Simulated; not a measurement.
## How many bands does the GW gap of AgCSO3F3 (R-3) need?

How do accuracy and time trade against each other in G0W0 on AgCSO3F3 (R-3)?

Program: an electronic-structure code. Level of theory: G0W0 on PBE, plane waves, PAW; PAW set soft_1. Results are calculated unless marked as measured.

In doubt: one-shot GW on d or f shells is unsure, so the values of those runs are not to be relied on.

### 1. Set-up

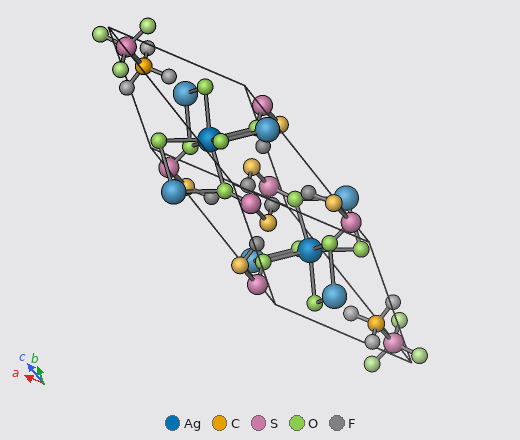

The cell as given, from a free direction (silver blue, carbon orange, sulfur pink, oxygen green, fluorine grey). Some periodic images of atoms are drawn too.

Geometry: measured cell, ions relaxed with PBE. The runs that relaxed it are not among those shown.

### 2. 164 empty bands, screening to 42 eV

Now the one-shot GW correction: screening in the RPA, then the self-energy of the levels asked for. This step takes PAW set soft_1 files.

Input file input.yaml:

```yaml
crystal:
  lattice:
    - [2.656, 1.533442315, 10.8866666667]
    - [-2.656, 1.533442315, 10.8866666667]
    - [0.0, -3.0668846299, 10.8866666667]
  atoms:
    - { symbol: Ag, position: [0.664832546, 0.664832546, 0.664832546] }
    - { symbol: Ag, position: [0.335167454, 0.335167454, 0.335167454] }
    - { symbol: C, position: [0.116461507, 0.116461507, 0.116461507] }
    - { symbol: C, position: [0.883538493, 0.883538493, 0.883538493] }
    - { symbol: S, position: [0.0590977777, 0.0590977777, 0.0590977777] }
    - { symbol: S, position: [0.9409022223, 0.9409022223, 0.9409022223] }
    - { symbol: O, position: [0.7831085878, 0.0394715722, 0.3215094394] }
    - { symbol: O, position: [0.3215094394, 0.7831085878, 0.0394715722] }
    - { symbol: O, position: [0.0394715722, 0.3215094394, 0.7831085878] }
    - { symbol: O, position: [0.2168914122, 0.9605284278, 0.6784905606] }
    - { symbol: O, position: [0.6784905606, 0.2168914122, 0.9605284278] }
    - { symbol: O, position: [0.9605284278, 0.6784905606, 0.2168914122] }
    - { symbol: F, position: [0.348794923, 0.1646414406, 0.8767344618] }
    - { symbol: F, position: [0.8767344618, 0.348794923, 0.1646414406] }
    - { symbol: F, position: [0.1646414406, 0.8767344618, 0.348794923] }
    - { symbol: F, position: [0.651205077, 0.8353585594, 0.1232655382] }
    - { symbol: F, position: [0.1232655382, 0.651205077, 0.8353585594] }
    - { symbol: F, position: [0.8353585594, 0.1232655382, 0.651205077] }
kpoints:
  mp_grid: { grid: [4, 4, 4] }
hamiltonian:
  xc: pbe
  pseudopotentials: { kind: paw, paw: { folder: soft_1 } }
scf:
  occupations: { method: fixed }
gw:
  n_empty_bands: 164
  ecut_chi: 42
  qp_bands: [v4, c4]
  qp_kpoints: band_edges
  screening: { model: contour_deformation }
```

The run is started by

```
dft run input.yaml --threads 2 --pin off --max-ram 92160MiB --backend cuda --events-out ev --progress --plain --runs-dir out --devices 1 --max-vram 13GiB
```

Numbers of over 12 decimals in the logs are rounded to 6 here.

Log:

```text
GPUs: using 1 of 1 available (devices: 1).
Engine: dft, x86_64-unknown-linux-gnu
Pseudopotentials: kind: paw
Pseudopotential: Ag, paw, valence charge 19, recommended cutoff 420 eV (normal), soft_1/Ag.paw
Pseudopotential: C, paw, valence charge 4, recommended cutoff 420 eV (normal), soft_1/C.paw
Pseudopotential: S, paw, valence charge 6, recommended cutoff 420 eV (normal), soft_1/S.paw
Pseudopotential: O, paw, valence charge 6, recommended cutoff 420 eV (normal), soft_1/O.paw
Pseudopotential: F, paw, valence charge 7, recommended cutoff 420 eV (normal), soft_1/F.paw
Functional definition: PBE
  parameter kappa = 0.804
  parameter beta = 0.066725
  exchange = pbe_x(kappa = kappa, mu = beta*pi^2/3)
  correlation = pbe_c(beta = beta)
device memory: the entry about to start is reckoned to put 4.1 GiB on a device that reports 36.6 GiB free (of which the cap on the GPU budget leaves the run 13.0 GiB)
GPU FFT provider: cuFFT
GPU libraries: cuBLAS 13.8.2, cuFFT 12.4.0, cuSOLVER 12.3.4
Crystal: 18 atoms, lattice volume = 266.037 Å³
Basis set: ecut = 420 eV, 5167 PW (Γ)
Bands: 86, of which v1, the nominal top of the filled ones, is band 68 counted from 1 (67 counted from 0)
Symmetry: 6 space group operations
Space group: R-3 (ITA 148), of the structure as read, at distance tolerance 6.4e-5 Å
k-points: 14 of 64
Non-local potential: Ag, projectors of the file, l = 0: 3, l = 1: 2, l = 2: 2, l = 3: 1
Non-local potential: C, projectors of the file, l = 0: 2, l = 1: 2, l = 2: 1
Non-local potential: S, projectors of the file, l = 0: 2, l = 1: 2, l = 2: 1
Non-local potential: O, projectors of the file, l = 0: 2, l = 1: 2, l = 2: 1
Non-local potential: F, projectors of the file, l = 0: 2, l = 1: 2, l = 2: 1
PAW form: soft (Blöchl's): semilocal exchange-correlation on the pseudo side does not see the compensation charge
PAW one-centre angular grid: Ag, 590 points (default); XC on 64 Gauss nodes
PAW one-centre angular grid: C, 110 points (default); XC on 64 Gauss nodes
PAW one-centre angular grid: S, 110 points (default); XC on 64 Gauss nodes
PAW one-centre angular grid: O, 110 points (default); XC on 64 Gauss nodes
PAW one-centre angular grid: F, 110 points (default); XC on 64 Gauss nodes
Initial density: superposition of atomic densities (chi_scale 0.1, normalization cell, long waves of neutral atoms (reshape's long-wave potential 7.60 eV rms, cloud 2.11 Å wide))
Initial wavefunctions: pseudopotential atomic-orbital guess
GPU buffer pool allocated for 512000 grid points (all kernels)
GPU transforms: local potential and band sums: pruned to the plane-wave sphere, on 75×75×75
Functional: x = pbe(κ = 0.804, μ = 0.219515), c = pbe(β = 0.066725)
SCF iter   1: F=—  HF=-25749.829302 eV  |F-HF|=—  |Δ(HF+E_count)|=         —  Δρ=1.40e-1  dr2=6.44e1  ethr=3.10e-3  ⟨swp⟩=4.9  Hψ=4717  notcnv=0  defer=224
preconditioner: auto → Resta (q_TF=auto, 2.440 Å⁻¹)  ε∞=3.5  [insulator: Δε(μ)=0.012 eV  Ē_g=15.795 eV  n_scr=68 (ndim 8)  ℏωp=24.9 eV  f_vac=0.268  ε∞_Penn≈3.5  vacuum switching on, ρ_ref=1.8e-2 e/Å³]
SCF iter   2: F=—  HF=-25732.763313 eV  |F-HF|=—  |Δ(HF+E_count)|=    1.71e1  Δρ=4.77e-2  dr2=3.24e0  ethr=3.10e-3  ⟨swp⟩=3.8  Hψ=2794  notcnv=0  defer=221
SCF iter   3: F=—  HF=-25732.386346 eV  |F-HF|=—  |Δ(HF+E_count)|=   3.77e-1  Δρ=2.19e-2  dr2=7.36e-1  ethr=2.38e-3  ⟨swp⟩=2.9  Hψ=2216  notcnv=0  defer=221
SCF iter   4: F=—  HF=-25732.354504 eV  |F-HF|=—  |Δ(HF+E_count)|=   3.18e-2  Δρ=6.74e-3  dr2=8.60e-2  ethr=5.41e-4  ⟨swp⟩=2.4  Hψ=2375  notcnv=0  defer=216
SCF iter   5: F=—  HF=-25732.352285 eV  |F-HF|=—  |Δ(HF+E_count)|=   2.22e-3  Δρ=1.65e-3  dr2=5.69e-3  ethr=6.32e-5  ⟨swp⟩=2.9  Hψ=1931  notcnv=0  defer=224
SCF iter   6: F=—  HF=-25732.354991 eV  |F-HF|=—  |Δ(HF+E_count)|=   2.71e-3  Δρ=4.32e-4  dr2=4.91e-4  ethr=4.18e-6  ⟨swp⟩=2.1  Hψ=2055  notcnv=0  defer=224
SCF iter   7: F=—  HF=-25732.355131 eV  |F-HF|=—  |Δ(HF+E_count)|=   1.41e-4  Δρ=1.19e-4  dr2=3.17e-5  ethr=3.61e-7  ⟨swp⟩=2.0  Hψ=1804  notcnv=0  defer=223
SCF iter   8: F=—  HF=-25732.355152 eV  |F-HF|=—  |Δ(HF+E_count)|=   2.14e-5  Δρ=1.07e-4  dr2=2.21e-5  ethr=2.33e-8  ⟨swp⟩=2.7  Hψ=2164  notcnv=0  defer=209
SCF iter   9: F=—  HF=-25732.355147 eV  |F-HF|=—  |Δ(HF+E_count)|=   5.22e-6  Δρ=1.40e-5  dr2=4.86e-7  ethr=1.62e-8  ⟨swp⟩=2.0  Hψ=1788  notcnv=0  defer=210
SCF iter  10: F=-25732.355148 eV  HF=-25732.355148 eV  |F-HF|=1.03e-8  |Δ(HF+E_count)|=   4.30e-7  Δρ=3.55e-6  dr2=3.04e-8  ethr=7.35e-11  ⟨swp⟩=15.0  Hψ=6264  notcnv=0
SCF 1 converged in 10 iterations: F = -25732.355148 eV  dr2 = 3.04e-8
  greatest PAW one-centre occupation: 1.001 electrons in one spin orbital (limit 2), on the Ag atom at site 1 (counted from 0), in its partial waves of l = 0
device memory: the entry about to start is reckoned to put 4.7 GiB (of the 4.8 GiB reckoned in all, the device holds 0.1 GiB already) on a device that reports 35.6 GiB free (of which the cap on the GPU budget leaves the run 12.9 GiB)
NSCF: frozen V_eff on 14 k-points
the band table was solved once the SCF had ended and its energy, with any forces and stress, was formed, with the checks that follow a solve (4810 applications of the Hamiltonian). They found nothing against the state; the energy, forces and stress were not computed again (output.eigenvalues in the input reference)
device memory: the entry about to start is reckoned to put 3.4 GiB on a device that reports 35.7 GiB free (of which the cap on the GPU budget leaves the run 13.0 GiB)
NSCF: frozen V_eff on 14 k-points
G₀W₀ screening: q 1/14
[... further progress lines ...]
device memory: the entry about to start is reckoned to put 1.5 GiB on a device that reports 47.4 GiB free (of which the cap on the GPU budget leaves the run 13.0 GiB)
NSCF: frozen V_eff on 1 k-points
device memory: the entry about to start is reckoned to put 1.5 GiB on a device that reports 47.4 GiB free (of which the cap on the GPU budget leaves the run 13.0 GiB)
NSCF: frozen V_eff on 1 k-points
device memory: the entry about to start is reckoned to put 1.5 GiB on a device that reports 47.4 GiB free (of which the cap on the GPU budget leaves the run 13.0 GiB)
NSCF: frozen V_eff on 1 k-points
SCF converged after 10 iterations
Free energy (F): -25732.355148 eV
Harris-Foulkes:  -25732.355148 eV  (|F-HF|=1.03e-8)
Internal energy: -25732.355148 eV  (E = F + TS)
E sigma→0 (E₀):  -25732.355148 eV
Fermi energy:    2.772704 eV
--- Per-component energies (eV) ---
  E_band       = -1602.515795
  E_kinetic    = 3536.212764
  E_local      = -17372.076923  (includes V_loc(G=0)·N_el)
  E_nonlocal   = 1015.314796
  E_hartree    = 7385.630126
  E_xc         = -1472.107482
  E_vxc        = -1812.295190  (∫ρ·V_xc dr)
  E_paw        = -11539.429506  (= ΣΔE_a)
  E_vpaw       = -1740.940174  (= ΣTr[D̂ρ^β])
  E_aug_tail   = 0.009549  (compensation charges beyond the density's cutoff)
  E_ewald      = -7285.908471
  E_smearing   = -0.000000  (= −TS)
  E_closure    = 0.000000  (closes the sum)
  Σ components = -25732.355148   (vs F -25732.355148, Δ=0.00e0)
--- Band table (eV; the first three rows and the last of 14) ---
  k-point 0: bands = [... 64 lower, 2.1701, 2.1701, 2.2299, 2.2299, 5.5645, 8.5254, 8.6049, 9.1728, ... 14 higher]
  k-point 1: bands = [... 64 lower, 2.2123, 2.2856, 2.3302, 2.4170, 6.0665, 8.1323, 8.9147, 9.1860, ... 14 higher]
  k-point 2: bands = [... 64 lower, 2.2692, 2.3047, 2.4034, 2.7492, 6.9586, 7.0778, 9.2625, 9.2884, ... 14 higher]
  k-point 13: bands = [... 64 lower, 2.1711, 2.1711, 2.2301, 2.2301, 5.5870, 8.5071, 8.9569, 9.0181, ... 14 higher]
--- G₀W₀: contour deformation, 6 samples at zero and on the imaginary axis and 3 off it, 64 q-points, 164 empty bands' worth ---
  eigenvalues of the whole cell's RPA ε∞ on this k-mesh (on a slab, of 1 + 4πα/V) = 2.2988, 2.4665, 2.4665; static W/v taken at q = 0 is 0.398469
  bands read: the sum over 232 bands ends inside a degenerate multiplet in 1 slot, whose members it reads at an even weight; the widest, k=13: bands 232 to 233 (counted from 1) at 1/2 each
  gw.qp_kpoints: band_edges: 14 of 14 stored k-points solved, in 1 pass; an edge of the gap read off the rows below is read off those points alone
    ik  band        ε_KS         Σx   Σc(E_QP)       V_xc       Z   E_QP_lin       E_QP  E_QP is
     0    65      2.1701   -34.4300     4.9984   -28.1460  0.7815     0.8537     0.8846  root
     0    66      2.1701   -34.4300     4.9984   -28.1460  0.7815     0.8537     0.8846  root
     0    67      2.2299   -34.8702     5.2161   -28.3371  0.7780     0.8775     0.9128  root
     0    68      2.2299   -34.8702     5.2161   -28.3371  0.7780     0.8775     0.9128  root
     0    69      5.5645   -10.6982    -3.2562   -15.4227  0.8363     7.0512     7.0328  root
     0    70      8.5254    -6.9753    -3.1364   -11.6693  0.8587    10.1073    10.0830  root
     0    71      8.6049    -8.7140    -3.5802   -14.0106  0.8353    10.3379    10.3213  root
     0    72      9.1728    -9.9638    -3.8096   -15.8413  0.8238    11.3073    11.2407  root
     1    65      2.2123   -33.8831     4.9852   -27.6310  0.7829     0.9164     0.9455  root
     1    66      2.2856   -33.2002     4.8779   -27.0785  0.7842     1.0134     1.0419  root
     1    67      2.3302   -33.9345     5.0488   -27.6219  0.7818     1.0363     1.0663  root
     1    68      2.4170   -32.8882     4.8701   -26.7939  0.7846     1.1663     1.1927  root
     1    69      6.0665   -10.8257    -3.3252   -15.6765  0.8329     7.6142     7.5919  root
     1    70      8.1323    -9.3946    -3.7632   -14.8945  0.8286     9.9155     9.8689  root
     1    71      8.9147    -8.4300    -3.2652   -13.4854  0.8453    10.7428    10.7050  root
     1    72      9.1860    -9.9643    -3.6480   -15.6134  0.8268    11.2479    11.1872  root
     2    65      2.2692   -33.9248     4.9502   -27.7131  0.7821     0.9775     1.0077  root
     2    66      2.3047   -32.7765     4.8398   -26.7199  0.7860     1.0622     1.0878  root
     2    67      2.4034   -32.4615     4.7057   -26.5752  0.7885     1.1993     1.2228  root
     2    68      2.7492   -32.3089     4.8413   -26.3099  0.7882     1.5704     1.5916  root
     2    69      6.9586    -9.4497    -3.6220   -14.6809  0.8349     8.5966     8.5678  root
     2    70      7.0778   -10.8134    -3.5136   -15.9062  0.8252     8.6875     8.6570  root
     2    71      9.2625   -10.4102    -3.7411   -16.2457  0.8223    11.4267    11.3568  root
     2    72      9.2884   -10.5918    -3.5206   -16.2677  0.8246    11.5084    11.4437  root
[...]
13    65      2.1711   -34.4344     4.9993   -28.1495  0.7815     0.8546     0.8855  root
    13    66      2.1711   -34.4344     4.9993   -28.1495  0.7815     0.8546     0.8855  root
    13    67      2.2301   -34.8703     5.2161   -28.3372  0.7780     0.8778     0.9130  root
    13    68      2.2301   -34.8703     5.2161   -28.3372  0.7780     0.8778     0.9130  root
    13    69      5.5870   -10.7985    -3.2243   -15.4809  0.8362     7.0631     7.0450  root
    13    70      8.5071    -6.9202    -3.3022   -11.6513  0.8530     9.9582     9.9360  root
    13    71      8.9569    -9.9822    -3.6349   -15.6997  0.8325    11.0783    11.0395  root
    13    72      9.0181    -9.3478    -3.4168   -14.7276  0.8360    11.0296    10.9812  root
```

Run time: 92 s. Hardware: 1 × NVIDIA H100 80GB HBM3 (shared by 6 runs) with 2 threads of AMD EPYC 7R13 (Zen 3), shared host; peak memory 1.6 GiB.

This step gave:

```
bands summed                                 : 232
RPA ε∞ on this mesh (eigenvalues)            : 2.299, 2.466, 2.466
plane waves in the screening matrix          : 161
q-points in the mesh                         : 64
G0W0 gap on the mesh                         : 5.425 eV
k of the valence top                         : 0, 0.25, -0.5
k of the conduction bottom                   : 0, 0, 0
starting gap on the mesh                     : 2.792 eV
Z at the valence top                         : 0.7885
Z at the conduction bottom                   : 0.8363
least direct G0W0 gap on the computed points : 6.120 eV
```

The gap on the mesh goes from 2.79 eV to 5.42 eV, a correction of +2.63 eV. Between the two edge states, bare exchange in place of the xc potential would open the gap by 10.73 eV, and correlation takes back 8.10 eV.

### 3. 465 empty bands, screening to 84 eV

Bands and screening cutoff are moved together, since each hides the error of the other.

input.yaml: that of step 2 with these lines changed.

```diff
@@ -32,4 +32,4 @@
 gw:
-  n_empty_bands: 164
-  ecut_chi: 42
+  n_empty_bands: 465
+  ecut_chi: 84
   qp_bands: [v4, c4]
```

Log:

```text
GPUs: using 1 of 1 available (devices: 1).
[...]
GPU FFT provider: cuFFT
GPU libraries: cuBLAS 13.8.2, cuFFT 12.4.0, cuSOLVER 12.3.4
Crystal: 18 atoms, lattice volume = 266.037 Å³
Basis set: ecut = 420 eV, 5167 PW (Γ)
Bands: 86, of which v1, the nominal top of the filled ones, is band 68 counted from 1 (67 counted from 0)
Symmetry: 6 space group operations
[...]
k-points: 14 of 64
[...]
GPU buffer pool allocated for 512000 grid points (all kernels)
[...]
SCF iter   1: F=—  HF=-25749.829302 eV  |F-HF|=—  |Δ(HF+E_count)|=         —  Δρ=1.40e-1  dr2=6.44e1  ethr=3.10e-3  ⟨swp⟩=4.9  Hψ=4717  notcnv=0  defer=224
[...]
SCF iter  10: F=-25732.355148 eV  HF=-25732.355148 eV  |F-HF|=1.03e-8  |Δ(HF+E_count)|=   4.30e-7  Δρ=3.55e-6  dr2=3.04e-8  ethr=7.35e-11  ⟨swp⟩=15.0  Hψ=6264  notcnv=0
SCF 1 converged in 10 iterations: F = -25732.355148 eV  dr2 = 3.04e-8
[...]
NSCF: frozen V_eff on 14 k-points
[...]
G₀W₀ screening: q 1/14
[... further progress lines ...]
[...]
SCF converged after 10 iterations
Free energy (F): -25732.355148 eV
[...]
Internal energy: -25732.355148 eV  (E = F + TS)
E sigma→0 (E₀):  -25732.355148 eV
Fermi energy:    2.772704 eV
[...]
--- Band table (eV; the first three rows and the last of 14) ---
  k-point 0: bands = [... 64 lower, 2.1701, 2.1701, 2.2299, 2.2299, 5.5645, 8.5254, 8.6049, 9.1728, ... 14 higher]
  k-point 1: bands = [... 64 lower, 2.2123, 2.2856, 2.3302, 2.4170, 6.0665, 8.1323, 8.9147, 9.1860, ... 14 higher]
  k-point 2: bands = [... 64 lower, 2.2692, 2.3047, 2.4034, 2.7492, 6.9586, 7.0778, 9.2625, 9.2884, ... 14 higher]
  k-point 13: bands = [... 64 lower, 2.1711, 2.1711, 2.2301, 2.2301, 5.5870, 8.5071, 8.9569, 9.0181, ... 14 higher]
[...]
0    65      2.1701   -34.4300     4.9087   -28.1460  0.7740     0.7592     0.7949  root
     0    66      2.1701   -34.4300     4.9087   -28.1460  0.7740     0.7592     0.7949  root
     0    67      2.2299   -34.8702     5.1317   -28.3371  0.7704     0.7873     0.8284  root
     0    68      2.2299   -34.8702     5.1317   -28.3371  0.7704     0.7873     0.8284  root
     0    69      5.5645   -10.6982    -3.5344   -15.4227  0.8301     6.7658     6.7547  root
     0    70      8.5254    -6.9753    -3.3452   -11.6693  0.8547     9.8915     9.8742  root
     0    71      8.6049    -8.7140    -3.8558   -14.0106  0.8301    10.0663    10.0457  root
     0    72      9.1728    -9.9638    -4.1490   -15.8413  0.8179    10.9448    10.9012  root
[...]
13    69      5.5870   -10.7985    -3.4961   -15.4809  0.8298     6.7842     6.7732  root
    13    70      8.5071    -6.9202    -3.5109   -11.6513  0.8495     9.7454     9.7273  root
    13    71      8.9569    -9.9822    -3.9307   -15.6997  0.8261    10.7684    10.7437  root
    13    72      9.0181    -9.3478    -3.6819   -14.7276  0.8287    10.7502    10.7161  root
```

The job ended after 4.3 min (1 × NVIDIA H100 80GB HBM3 (shared by 6 runs) with 2 threads; peak memory 2.7 GiB).

This step gave:

| Property | Result |
| --- | --- |
| bands summed | 533 |
| RPA ε∞ on this mesh (eigenvalues) | 2.299, 2.467, 2.467 |
| plane waves in the screening matrix | 443 |
| q-points in the mesh | 64 |
| G0W0 gap on the mesh | 5.208 eV |
| k of the valence top | 0, 0.25, -0.5 |
| k of the conduction bottom | 0, 0, 0 |
| starting gap on the mesh | 2.792 eV |
| Z at the valence top | 0.7791 |
| Z at the conduction bottom | 0.8301 |
| least direct G0W0 gap on the computed points | 5.926 eV |

Against the run with 4×4×4 mesh, 164 empty bands, screening to 42 eV, PAW set soft_1 files, the gap moves by −0.22 eV.

### 4. 1000 empty bands, screening to 140 eV

input.yaml: that of step 3 with these lines changed.

```diff
@@ -32,4 +32,4 @@
 gw:
-  n_empty_bands: 465
-  ecut_chi: 84
+  n_empty_bands: 1000
+  ecut_chi: 140.0
   qp_bands: [v4, c4]
```

Log:

```text
GPUs: using 1 of 1 available (devices: 1).
[...]
GPU FFT provider: cuFFT
GPU libraries: cuBLAS 13.8.2, cuFFT 12.4.0, cuSOLVER 12.3.4
Crystal: 18 atoms, lattice volume = 266.037 Å³
Basis set: ecut = 420 eV, 5167 PW (Γ)
Bands: 86, of which v1, the nominal top of the filled ones, is band 68 counted from 1 (67 counted from 0)
Symmetry: 6 space group operations
[...]
k-points: 14 of 64
[...]
0    72      9.1728    -9.9638    -4.3414   -15.8413  0.8153    10.7416    10.7088  root
[...]
13    69      5.5870   -10.7985    -3.6564   -15.4809  0.8265     6.6208     6.6129  root
    13    70      8.5071    -6.9202    -3.6152   -11.6513  0.8471     9.6380     9.6230  root
    13    71      8.9569    -9.9822    -4.1324   -15.6997  0.8221    10.5595    10.5420  root
    13    72      9.0181    -9.3478    -3.8863   -14.7276  0.8251    10.5370    10.5115  root
[key lines of the parts left out:]
SCF converged after 10 iterations
Free energy (F): -25732.355148 eV
Fermi energy:    2.772704 eV
```

It took 6.1 min on 1 × NVIDIA H100 80GB HBM3 (shared by 6 runs) with 2 threads; peak memory 5.5 GiB; 11 min of CPU time.

Numbers from this step:

- bands summed: 1068
- RPA ε∞ on this mesh (eigenvalues): 2.278, 2.451, 2.451
- plane waves in the screening matrix: 987
- G0W0 gap on the mesh: 5.248 eV
- k of the valence top: 0, 0.25, -0.5
- k of the conduction bottom: 0, 0, 0
- starting gap on the mesh: 2.792 eV
- least direct G0W0 gap on the computed points: 5.927 eV

Against the run with 4×4×4 mesh, 465 empty bands, screening to 84 eV, PAW set soft_1 files, the gap moves by +0.04 eV.

(Part 1 of 2 ends here.)

[Paths, hosts, dates, memory and timing lines, banners, echoed tables and standing remarks are left out of the program output.]

[Logs are printed without paths, hosts, clocks, repeated set-up lines and the standing remarks that a program may print on its own settings, such as how far it seeks lower states.]

[Runs of the session that timed out or met a known fault of the program may be left out.]

[Cells called generated may have been cut or substituted from an entry of the Crystallography Open Database or the Materials Project.]

[Hosts, paths, dates, database ids (printed as entryN), source tags and the programs' standing remarks are cut or masked in the printed files.]
